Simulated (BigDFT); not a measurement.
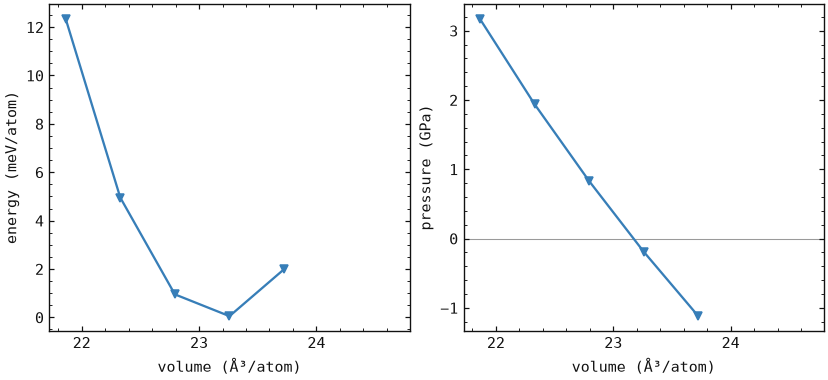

The picture above shows the energy and pressure against volume for MgSc, space group Pm-3m (No. 221).

The given structure:
```
CELL_PARAMETERS angstrom
3.59645 0.00000 0.00000
0.00000 3.59645 0.00000
0.00000 0.00000 3.59645
ATOMIC_POSITIONS crystal
Sc 0.50000 0.50000 0.50000
Mg 0.00000 0.00000 0.00000
```

Calculation (BigDFT 1.9.6): DFT in wavelets with pseudopotentials, no spin polarisation; energies at scaled volumes of the given cell, shape and fractions fixed, counted from the fit's minimum, third-order Birch-Murnaghan fit. Level: PBE.

k mesh 3×3×3; occupations Fermi–Dirac; smearing width 0.05 eV; potentials GTH PBE; program settings supercell 1,0,0,0,1,0,0,0,1, grid points 20,20,20.

The points at volume 24.19 Å³/atom and 24.65 Å³/atom are left out of the plot. What values does the calculation give there?

```
volume (Å³/atom)  energy (meV/atom)  pressure (GPa)
           24.19               6.50           -1.97
           24.65              13.38           -2.75
```

Keep in mind: coarse mesh.

The PBE equation of state behind this took 11 min of wall time on one thread of Intel Xeon 6975P-C (Granite Rapids). Command: `OMP_NUM_THREADS=1 bigdft`. The host was shared with other jobs, which can slow a run.
